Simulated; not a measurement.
# ZnF₂: crystal structure

ZnF₂, tetragonal, space group P4₂/mnm (No. 136), a = 4.717 Å and c = 3.129 Å. The picture shows the structure after relaxing cell and atoms with PBEsol.

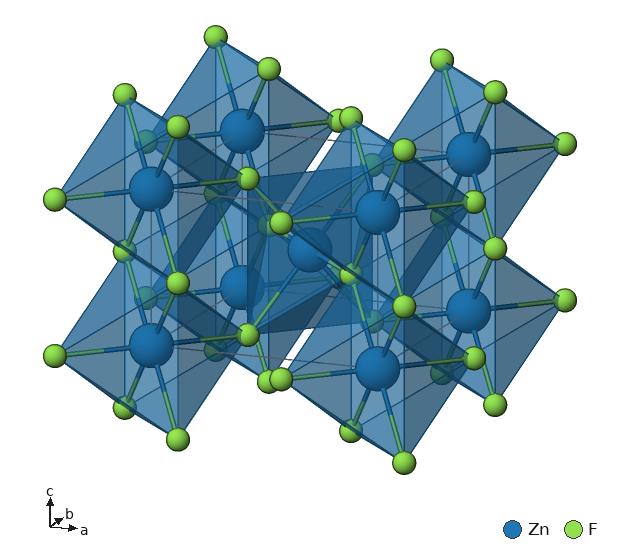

The Zn atoms sit inside the shaded polyhedra. The frame is the conventional cell. Atoms beyond the cell are drawn where they complete the neighbours of those inside.

Each Zn has six F neighbours, 2.03–2.04 Å away, at the corners of a distorted octahedron. The ZnF₆ octahedra share edges and corners with one another. Each F is bound to three Zn. Taken together, the bonds run through the whole crystal in three dimensions.

With 2 formula units in a cell of 69.6 Å³ the density is 4.93 g/cm³.

Measured cost: 3.5 s on 8 threads of Arm Neoverse V2, shared host (cell relaxation, PBEsol, ZnF2, 6 atoms, k-mesh 4×4×6, cutoff 420 eV).
